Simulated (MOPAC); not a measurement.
**C7H9N (3,4-Dimethylpyridine): RM1**

Aim: a geometry optimisation of C7H9N (3,4-Dimethylpyridine). 

The results are computed with MOPAC 23.2.5.

3 further runs of the same task are left out: 3 set aside as unsound or not needed.

**The experiment to reproduce.**

CRC Handbook of Chemistry and Physics quotes, for the gas at 298.15 K: heat of formation 16.4 kcal/mol.

The runs below are set against these values where they give the same quantity.

## (1) The structure to begin with

C7H9N has 17 atoms, charge 0, and is taken as a singlet. As SMILES, `Cc1ccncc1C`. All atoms were displaced at random from a relaxed shape. The run starts from this shape.

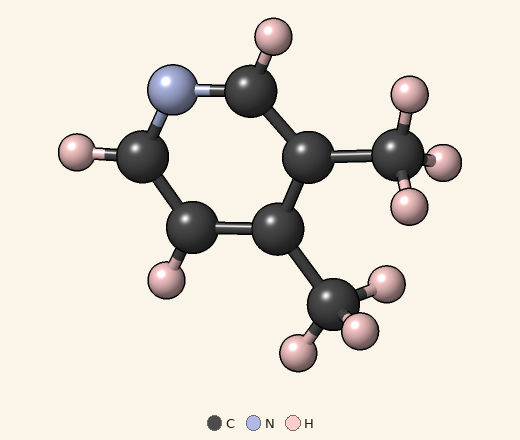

The structure, seen from a chosen angle (carbon dark grey, nitrogen light blue, hydrogen pink).

## (2) A geometry optimisation at RM1

Input file job.mop:

```
CYCLES=300 GNORM=0.01 EF CHARGE=0 DISP MULLIK PRECISE SINGLET RM1 AUX(PRECISION=6) THREADS=1
C7H9N

C 0.801461 1 -1.782112 1 0.137796 1
C 0.546946 1 -0.329608 1 -0.121198 1
C 1.523444 1 0.476387 1 -0.713892 1
C 1.272490 1 1.819860 1 -0.932239 1
N 0.086850 1 2.372978 1 -0.629415 1
C -0.821740 1 1.636735 1 -0.098886 1
C -0.687980 1 0.281462 1 0.204666 1
C -1.788883 1 -0.514552 1 0.808836 1
H 0.734150 1 -1.971778 1 1.208179 1
H 1.789360 1 -2.066368 1 -0.196658 1
H 0.048204 1 -2.409854 1 -0.354403 1
H 2.500136 1 0.059720 1 -0.955546 1
H 1.994074 1 2.480022 1 -1.375954 1
H -1.765951 1 2.106977 1 0.131760 1
H -2.630581 1 0.131464 1 1.013681 1
H -2.101032 1 -1.315642 1 0.137828 1
H -1.458735 1 -0.982270 1 1.746296 1
```

On the command line:

```
$ mopac job.mop
```

job.out:

```text
MOPAC v23.2.5
RM1 CALCULATION RESULTS
[...]
 *  GNORM      - EXIT WHEN GRADIENT NORM DROPS BELOW 0.010
[...]
           Empirical Formula: C7 H9 N  =    17 atoms
      MOLECULAR POINT GROUP   :   Cs
[...]
 CYCLE:     1 TIME:   0.008 TIME LEFT:  2.00D  GRAD.:   151.241 HEAT:  17.20723
[...]
 CYCLE:    80 TIME:   0.008 TIME LEFT:  2.00D  GRAD.:     0.009 HEAT:  11.48652
[...]
     SCF FIELD WAS ACHIEVED
[...]
                              SUM =         11.48652 KCAL/MOL = FINAL HEAT OF FORMATION
          TOTAL ENERGY            =      -1214.41484 EV
          ELECTRONIC ENERGY       =      -5586.17431 EV
          CORE-CORE REPULSION     =       4371.75947 EV
          COSMO AREA              =        150.54 SQUARE ANGSTROMS
          COSMO VOLUME            =        146.21 CUBIC ANGSTROMS
          GRADIENT NORM           =          0.00863          =       0.00209 PER ATOM
          IONIZATION POTENTIAL    =          9.486996 EV
          HOMO LUMO ENERGIES (EV) =         -9.487  0.334
          NO. OF FILLED LEVELS    =         21
          MOLECULAR WEIGHT        =        107.1548         POINT GROUP:  Cs
[...]
                             CARTESIAN COORDINATES
   1    C        0.786721369    -1.760758827     0.139672224
   2    C        0.546220290    -0.320239904    -0.128523382
   3    C        1.540142672     0.465121223    -0.705822728
   4    C        1.275533122     1.816471260    -0.942189030
   5    N        0.098828746     2.410321707    -0.639582296
   6    C       -0.851880849     1.629969882    -0.080053283
   7    C       -0.678433196     0.267312404     0.194143862
   8    C       -1.772002893    -0.521440563     0.810416611
   9    H        0.691354849    -1.995154202     1.211374385
  10    H        1.788080414    -2.100287742    -0.164461778
  11    H        0.066532380    -2.399184162    -0.395384803
  12    H        2.511882813     0.043272627    -0.972829687
  13    H        2.027525075     2.475783679    -1.395250147
[...]
              NET ATOMIC CHARGES AND DIPOLE CONTRIBUTIONS
  ATOM NO.   TYPE          CHARGE      No. of ELECS.   s-Pop       p-Pop
    1          C          -0.166398        4.1664     1.14588     3.02052
    2          C           0.024644        3.9754     1.17170     2.80366
    3          C          -0.188855        4.1889     1.18821     3.00065
    4          C           0.024837        3.9752     1.18389     2.79127
    5          N          -0.270348        5.2703     1.76252     3.50783
    6          C           0.024971        3.9750     1.18455     2.79048
    7          C          -0.121822        4.1218     1.18132     2.94050
    8          C          -0.138779        4.1388     1.14190     2.99688
    9          H           0.076154        0.9238     0.92385
   10          H           0.070751        0.9292     0.92925
   11          H           0.076119        0.9239     0.92388
   12          H           0.122347        0.8777     0.87765
[...]
 DIPOLE           X         Y         Z       TOTAL
 POINT-CHG.    -0.006    -1.714     0.431     1.767
 HYBRID         0.154    -0.938     0.176     0.967
 SUM            0.148    -2.652     0.607     2.724
[...]
 * JOB ENDED NORMALLY *
[...]
```

Run time: 0.6 s. Hardware: 1 thread of Arm Neoverse N1, shared host.

Step by step:

```tsv
step	energy from the first frame kept (eV)	largest force (eV/Å)
0	0.0000	3.9369
4	-0.2354	0.3459
8	-0.2458	0.1512
12	-0.2473	0.1132
16	-0.2477	0.0691
20	-0.2479	0.0168
24	-0.2479	0.0124
28	-0.2480	0.0022
32	-0.2480	0.0017
36	-0.2480	0.0027
40	-0.2480	0.0021
44	-0.2480	0.0023
48	-0.2480	0.0051
52	-0.2480	0.0023
56	-0.2480	0.0028
60	-0.2481	0.0015
64	-0.2481	0.0013
68	-0.2481	0.0013
72	-0.2481	0.0012
76	-0.2481	0.0019
79	-0.2481	0.0002
```

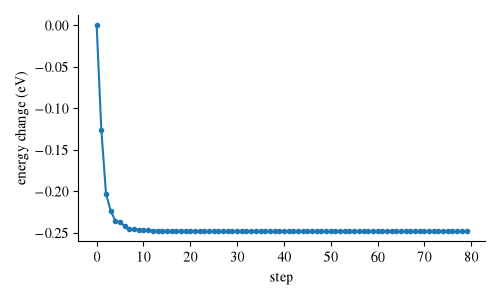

Energy along the run.

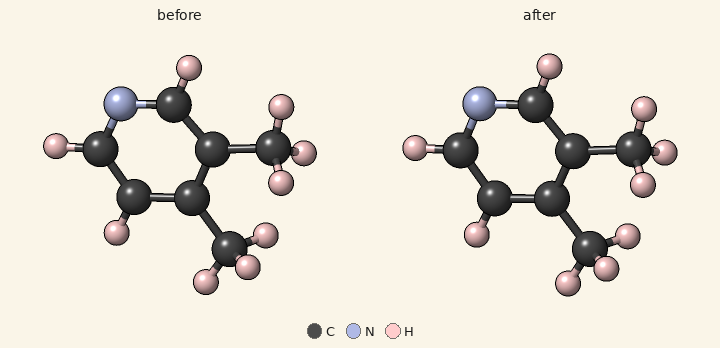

Before and after, at one scale.

After the run. Some bond lengths: C1–C2 1.485 Å, C2–C3 1.392 Å, C3–C4 1.397 Å, C4–N5 1.352 Å, N5–C6 1.351 Å, C2–C7 1.396 Å, C6–C7 1.401 Å, C7–C8 1.483 Å, C1–H9 1.101 Å, C1–H10 1.100 Å, C1–H11 1.101 Å, C3–H12 1.092 Å, C4–H13 1.098 Å, C6–H14 1.098 Å, C8–H15 1.100 Å, C8–H16 1.101 Å. Some angles: C1–C2–C3 120.4°, C1–C2–C7 120.6°, C3–C2–C7 119.0°, C2–C3–C4 118.7°, C3–C4–N5 123.5°, C4–N5–C6 116.8°, N5–C6–C7 123.8°, C2–C7–C6 118.2°, C2–C7–C8 121.3°, C6–C7–C8 120.5°.

## (3) What came out

At RM1:

| quantity | value |
| --- | --- |
| total energy at the end | -44.62892 Eh |
| dipole moment | 2.72 D |
| HOMO energy | -9.49 eV |
| LUMO energy | 0.33 eV |
| HOMO–LUMO gap | 9.82 eV |
| heat of formation | 11.5 kcal/mol |

At the final geometry: Some bond lengths: C1–C2 1.485 Å, C2–C3 1.392 Å, C3–C4 1.397 Å, C4–N5 1.352 Å, N5–C6 1.351 Å, C2–C7 1.396 Å, C6–C7 1.401 Å, C7–C8 1.483 Å, C1–H9 1.101 Å, C1–H10 1.100 Å, C1–H11 1.101 Å, C3–H12 1.092 Å, C4–H13 1.098 Å, C6–H14 1.098 Å, C8–H15 1.100 Å, C8–H16 1.101 Å. Some angles: C1–C2–C3 120.4°, C1–C2–C7 120.6°, C3–C2–C7 119.0°, C2–C3–C4 118.7°, C3–C4–N5 123.5°, C4–N5–C6 116.8°, N5–C6–C7 123.8°, C2–C7–C6 118.2°, C2–C7–C8 121.3°, C6–C7–C8 120.5°. The optimisation took 79 steps and changed the energy by -0.248 eV. The measured heat of formation at 298 K is 16.4 kcal/mol (CRC Handbook of Chemistry and Physics); the method is off by -5.0 kcal/mol.
